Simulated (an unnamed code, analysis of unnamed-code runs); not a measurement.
# The vacancy V_Cl (site 2) in AlCl3 (C2/m) at charge +1, part 2 of 2

Wanted: the geometry of V_Cl (site 2) at charge +1 in AlCl3 (C2/m), and the states that it brings. We take a cell of 96 host atoms with 1 Cl taken out.

unnamed code; plane-wave PAW DFT, PBEsol; relaxation and single points of a defect supercell at fixed charge in a uniform background.

So far: Set-up; Relaxing the atoms, PBEsol.

**3. Single point on the relaxed structure**

Level of this step: plane-wave PAW DFT, PBEsol; single point of a charged defect supercell on the structure relaxed with PBEsol (unnamed code).

This run also reports how far each state near the gap is spread.

File qp1.point/input.yaml:

```yaml
crystal:
  checkpoint: "../qp1.relax_smeared.run"
  host: checkpoint
total_charge: 1
basis:
  ecutwfc: 420
  xc_grid: 2
hamiltonian:
  xc: pbesol
kpoints:
  mp_grid: { grid: [1, 1, 1] }
scf:
  occupations: { method: fermi_dirac, width: 0.01 }
  max_iter: 100
output:
  forces: true
  eigenvalues: true
  charged_corrections:
    epsilon: [3.4, 3.4, 3.03]
    static_epsilon: [6.45, 6.46, 3.66]
    defect_position: [0.477464, 0.70219, 0.394545]
  eigenstates: { localisation: true }
  populations: true
  band_densities: [{ bands: [v1, v1] }, { bands: [c1, c1] }]
  write_density: true
  write_potential: true
  volumetric_format: npy
  elf: true
checkpoint:
  read: "../qp1.relax_smeared.run"
  write: "../qp1.point.run"
  compress: false
  write_wavefunctions: false
  write_every: 100000
```

Command:

```bash
$ dft run input.yaml --threads 4 --pin off --max-ram 7536MiB --backend cpu --events-out ev --progress --plain --runs-dir out
```

Numbers of over 12 decimals in the logs are rounded to 6 here.

The program printed:

```text
[...]
crystal.checkpoint: the structure is that of <dir>, a `relax` run, at its step 6: its result, under pbesol at a charge of 1 e; 95 atoms read, 0 with a starting moment; crystal.structure_sha256 for this input is
[...]
Crystal: 95 atoms, lattice volume = 2303.791 Å³
Basis set: ecut = 420 eV, 45039 PW (Γ), exchange–correlation on 216×160×180 points (8 copies of the dense FFT grid, shifted against one another)
Bands: 379, of which v1, the nominal top of the filled ones, is band 284 counted from 1 (283 counted from 0)
Symmetry: 1 space group operations
[...]
k-points: 1
[...]
Stability of the state it starts from, as read at its close in the unpolarized treatment: not read negative (Ritz values of 1 − χ₀K, real part plus size of imaginary part, from 1.1 to 1.4, by its mixing steps under no symmetry)
[...]
SCF iter   1: F=—  HF=-88055.415412 eV  |F-HF|=—  |Δ(HF+E_count)|=         —  Δρ=4.86e-7  dr2=1.03e-8  ethr=5.74e-12  ⟨swp⟩=6.0  Hψ=917  notcnv=0
[...]
SCF iter   2: F=-88055.415412 eV  HF=-88055.415412 eV  |F-HF|=5.65e-9  |Δ(HF+E_count)|=   5.82e-9  Δρ=2.86e-7  dr2=4.36e-9  ethr=1.82e-12  ⟨swp⟩=7.0  Hψ=1733  notcnv=0
SCF 1 converged in 2 iterations: F = -88055.415412 eV  dr2 = 4.36e-9
[...]
WARN: The input density's exchange-correlation potential varies sharply where the density is thin. Do not read a vacuum level from v_tot or v_xc, or from such a field of the output density. [...]
SCF converged after 2 iterations
Free energy (F): -88055.415412 eV
[...]
Internal energy: -88055.415412 eV  (E = F + TS)
E sigma→0 (E₀):  -88055.415412 eV
Fermi energy:    3.607375 eV
[...]
--- Forces (eV/Å), atoms counted from 1 ---
  atom   1  Al     0.00466165     0.00182058    -0.00041068
  atom   2  Al     0.00504753     0.00470701    -0.00111525
  [... 11 atoms left out ...]
  atom  14  Cl     0.00109063    -0.00008554     0.00059628
  [... 1 atom left out ...]
  atom  16  Cl     0.00108122    -0.00011153     0.00455017
  [... 21 atoms left out ...]
  atom  38  Cl     0.00105988     0.00103884     0.00040631
  atom  39  Cl     0.00010748    -0.00273216     0.00473778
  [... 1 atom left out ...]
  atom  41  Cl    -0.00086596     0.00049888    -0.00037236
  [... 9 atoms left out ...]
  atom  51  Al    -0.00364139    -0.00103858    -0.00508229
  [... 5 atoms left out ...]
  atom  57  Al    -0.00206051     0.00382676    -0.00138714
  [... 11 atoms left out ...]
  atom  69  Cl    -0.00039519     0.00218964    -0.00072056
  [... 5 atoms left out ...]
  atom  75  Cl    -0.00104343     0.00110051    -0.00156399
  [... 17 atoms left out ...]
  atom  93  Cl     0.00411111    -0.00020850    -0.00116949
  [... 2 atoms left out ...]
  max |Σ_I F_I| component: 2.09e-5 eV/Å
[...]
F Makov-Payne    = n/a  (the rows are of the electrons' constant alone; dft place-levels tells what screens the charge)
[...]
--- Band table (eV) ---
[...]
--- Löwdin populations: 95 sites ---
  site symbol       q [e]
     0     Al      2.2168
     1     Al      2.2173
  [... 11 atoms left out ...]
    13     Cl      7.1576
  [... 1 atom left out ...]
    15     Cl      7.1810
  [... 21 atoms left out ...]
    37     Cl      7.1835
    38     Cl      7.1810
  [... 1 atom left out ...]
    40     Cl      7.1570
  [... 9 atoms left out ...]
    50     Al      2.1352
  [... 5 atoms left out ...]
    56     Al      2.1353
  [... 11 atoms left out ...]
    68     Cl      7.1687
  [... 5 atoms left out ...]
    74     Cl      7.1676
  [... 17 atoms left out ...]
    92     Cl      7.1644
  [... 2 atoms left out ...]
  spilling = 0.008501 (of n_electrons = 568.000000)
--- Band densities, each state counted as filled ---
  window                                       electrons  max residual (eV)  cut levels
  bands: [v1, v1]                               2.000000             1.5e-9           0
  bands: [c1, c1]                               2.000000             7.8e-5           0
```

It took 26 s on 4 threads of Arm Neoverse V1, shared host; peak memory 2.5 GiB.

States next to the filling edge at the first k-point, on the run's own zero (eigenstates.tsv). The participation number counts the atoms that a state is spread over, of 95; bands count from 0.

| spin | band | energy (eV) | occupation | participation | largest share on | share |
| --- | --- | --- | --- | --- | --- | --- |
| both | 278 | 1.193 | 2.00 | 24.7 | Cl20 | 0.07 |
| both | 279 | 1.241 | 2.00 | 23.9 | Cl63 | 0.08 |
| both | 280 | 1.246 | 2.00 | 29.9 | Cl62 | 0.07 |
| both | 281 | 1.247 | 2.00 | 30.3 | Cl44 | 0.06 |
| both | 282 | 1.258 | 2.00 | 21.2 | Cl19 | 0.08 |
| both | 283 | 1.313 | 2.00 | 33.3 | Cl43 | 0.04 |
| both | 284 | 5.902 | 0.00 | 9.2 | Al51 | 0.20 |
| both | 285 | 6.229 | 0.00 | 10.1 | Al51 | 0.19 |
| both | 286 | 6.334 | 0.00 | 16.9 | Al53 | 0.15 |
| both | 287 | 6.436 | 0.00 | 25.6 | Al55 | 0.13 |
| both | 288 | 6.456 | 0.00 | 28.7 | Al52 | 0.11 |

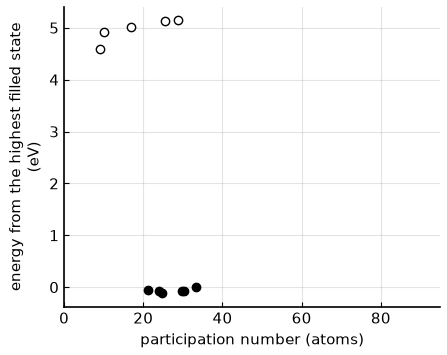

States next to the filling edge at the first k-point: energy against spread. Filled marks are occupied, open marks empty.

Under PBEsol at the zone centre alone, the highest filled state is spread over 33 of 95 atoms, and the lowest empty one, 4.59 eV above it, is spread over 9 of 95 atoms.

Löwdin populations of the atoms near the centre, and their excess over far atoms of the same element, which can also hold differences between inequivalent host sites (the log counts sites from 0):

| atom | distance from the centre (Å) | electrons | excess |
| --- | --- | --- | --- |
| Al57 | 2.69 | 2.135 | -0.082 |
| Al51 | 2.70 | 2.135 | -0.082 |
| Cl93 | 2.80 | 7.164 | -0.024 |
| Cl41 | 3.18 | 7.157 | -0.032 |
| Cl14 | 3.20 | 7.158 | -0.031 |
| Cl39 | 3.27 | 7.181 | -0.008 |
| Cl16 | 3.28 | 7.181 | -0.008 |
| Cl75 | 3.41 | 7.168 | -0.021 |

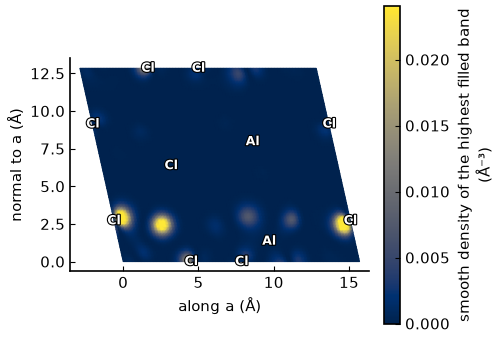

Smooth density of the highest filled band in the ac plane at fractional y = 0.702, through the centre, with atoms of Al and Cl within 0.45 Å of it.

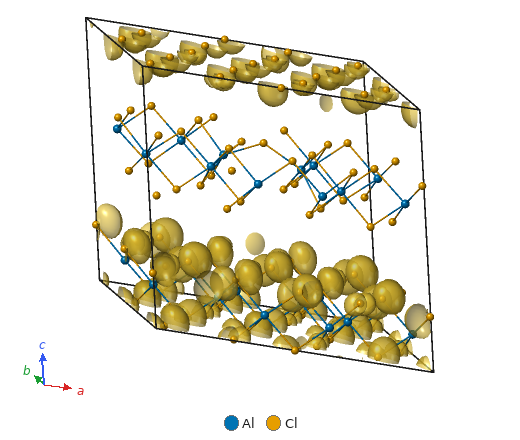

Surface of smooth density of the highest filled band = 0.0043 Å⁻³, which holds about 70 % of the integral of its size. Bonds to atoms that aren't drawn are left out.

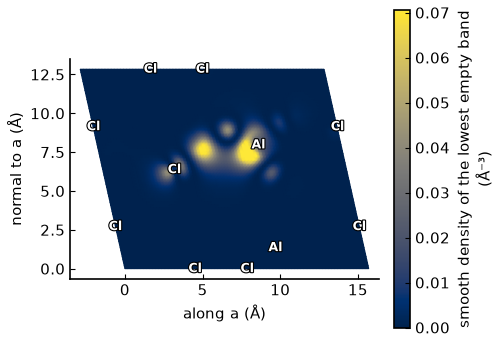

Smooth density of the lowest empty band in the ac plane at fractional y = 0.702, through the centre, with atoms of Al and Cl within 0.45 Å of it.

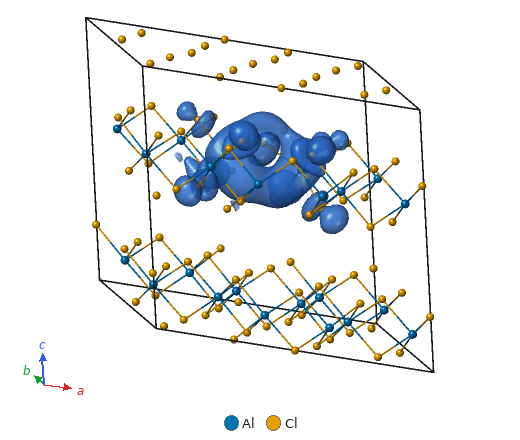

Surface of smooth density of the lowest empty band = 0.0071 Å⁻³, which holds about 70 % of the integral of its size. Bonds to atoms that aren't drawn are left out.

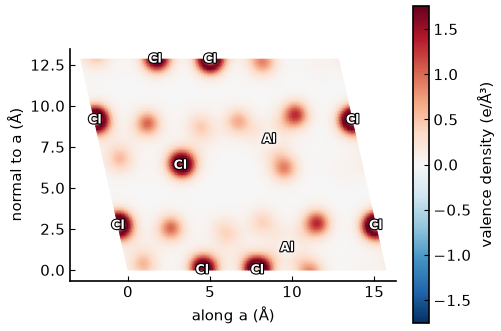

Valence density in the ac plane at fractional y = 0.702, through the centre, with atoms of Al and Cl within 0.45 Å of it. It is the smooth field of the valence electrons, not physical close to the nuclei.

From the caveats of place-levels on the PBEsol run of this state at the zone centre alone, each cut to its opening words:

- charge +1: it parts from the run at its places by a charge that spreads by about 2.7 Å along one vector (2.6 Å or more is wide), by its potential at epsilon [3.4, 3.4, [...]
- charge +1: its only k-point is the zone centre, where a defect's energies can be off by tenths of an eV or more
- charge +1: its displacements don't fall off away from the defect: farther atoms stand 0.02 Å off the host's places

**4. Results**

| Item | Value |
| --- | --- |
| charge | +1 |
| total moment | none, the run has no spin polarisation |
| energy gained in the first finished relaxation of this state as set up | 3.59 eV, from the randomly displaced start |
| largest displacement from the ideal sites | 0.39 Å |
| atoms nearest to the centre | Al 2.69, Al 2.70, Cl 2.80, Cl 3.18, Cl 3.20, Cl 3.27, Cl 3.28 Å |
| highest filled state at the first k-point | spread over 33 of 95 atoms |
| lowest empty state at the first k-point | 4.59 eV above it, spread over 9 of 95 atoms |

At charge +1 the cell relaxes by 3.59 eV from its start (a figure that depends in part on that start) in its first finished relaxation; after the last one (PBEsol) atoms stand up to 0.39 Å from the ideal sites; at the first k-point the highest filled state is spread over 33 of 95 atoms and the lowest empty one lies 4.59 eV above it. place-levels (PBEsol) holds charge +1 at 0 μB, and puts (+1/0) at 3.60 eV above the valence top, with a gap of 5.31 eV. The energy fell by 3.588 eV from the randomly displaced start; against the sites as typed, Al51 ends farthest off, by 0.39 Å, once the mean shift is taken out. Against a neutral run at the same places, place-levels reads the difference in charge as wide (2.72 Å where it is widest against the cell, wide from 2.58 Å); the carrier so read can be that of either run. What this leaves open: sampling at the zone centre alone can move energies of charged and open-shell states by tenths of an eV or more in cells of this size; PBEsol makes the gap too small and tends to spread out bound carriers.

[Logs are printed without paths, hosts, clocks, repeated set-up lines and the standing remarks that a program may print on its own settings, such as how far it seeks lower states.]

[Hosts, paths, dates, database ids (printed as entryN), source tags and the programs' standing remarks are cut or masked in the printed files.]

[A defect's name tells the site on which it was built; relaxed atoms can leave that site.]

[For some hosts the program warned that the k-mesh of the response run may be too coarse for force constants and the static dielectric constant; such warnings are not shown here.]
